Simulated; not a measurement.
# Dielectric function of CaSe

CaSe (space group Fm3̄m, No. 225), a = 5.912 Å. The run used PBE, for independent particles, on a mesh of 10 × 10 × 10 k-points, with Gaussian lines of 0.74 eV full width.

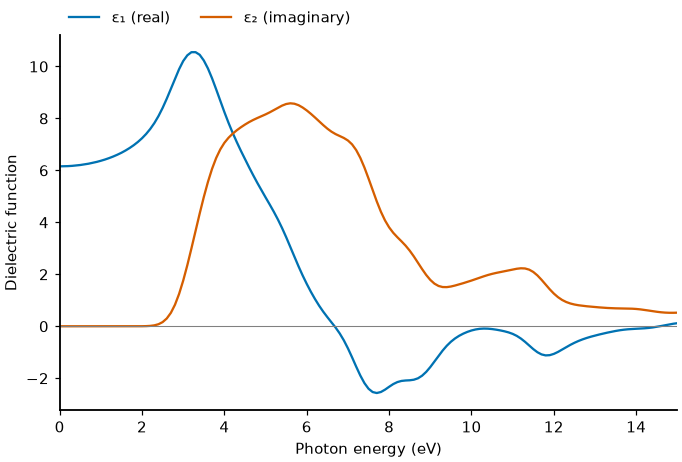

With the ions held still, the dielectric constant at zero frequency is 6.16; its root, 2.48, is the refractive index between the lattice vibrations and the gap. ε₂ is largest at 5.6 eV, where it reaches 8.58, with a further clear peak at 11.2 eV. ε₁ is negative from 6.7 to 14.6 eV; at normal incidence a surface reflects 20 to 47 % of that light. The smallest vertical gap on the mesh is 2.96 eV.

Weak waves in the curves can still stem from the k-mesh. The attraction between electron and hole is left out; it would move strength to lower energies. Local fields are left out too. The smallest gap of all, 2.02 eV on the mesh, is indirect; the weak absorption that sets in there needs phonons and is missing here. PBE as a rule gives too small gaps, so direct absorption probably starts at a higher energy in the real crystal.

Values given without a source come from calculations.

Run time: 1.7 s on 16 threads of Arm Neoverse V2, shared host (SCF and optical response, PBE, CaSe, 2 atoms, k-mesh 4×4×4, cutoff 420 eV, dense mesh 10×10×10).
